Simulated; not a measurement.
# Spin-resolved density of states of GdPd₃

GdPd₃, cubic, space group Pm3̄m (No. 221), a = 4.080 Å. Computed with LDA+U (a plane-wave cutoff of 420 eV and 8 × 8 × 8 k-points); the density of states was taken on 12 × 12 × 12 k-points. An effective U acts on Gd f (6 eV). Moments: Gd 7.0 μB, on a single atom of the cell; whether another order lies lower isn't shown here.

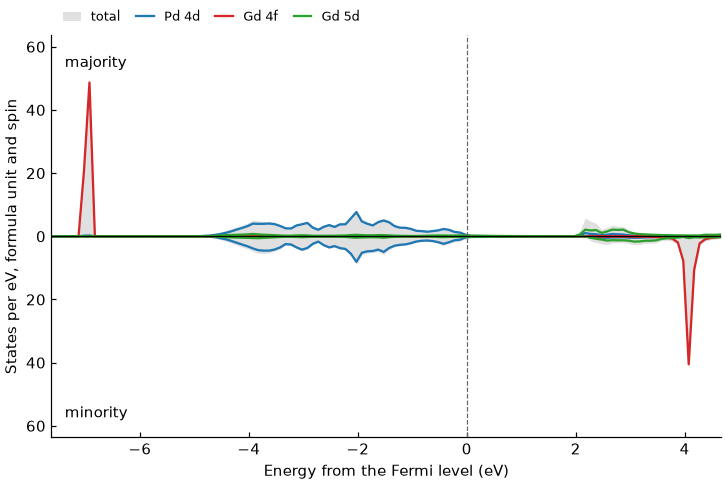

Filled majority states outnumber filled minority ones by 7.02 per formula unit: that is the net spin moment in μB. At the Fermi level the two spins have 0.86 (majority) and 0.80 (minority) states per eV and formula unit.

Cost of the run (SCF, states at listed k-points, bands and DOS, LDA+U, spin-polarised, GdPd3, 4 atoms, k-mesh 8×8×8, cutoff 420 eV, dense mesh 12×12×12): 14 s of wall time on 4 threads of Arm Neoverse V2, shared host.
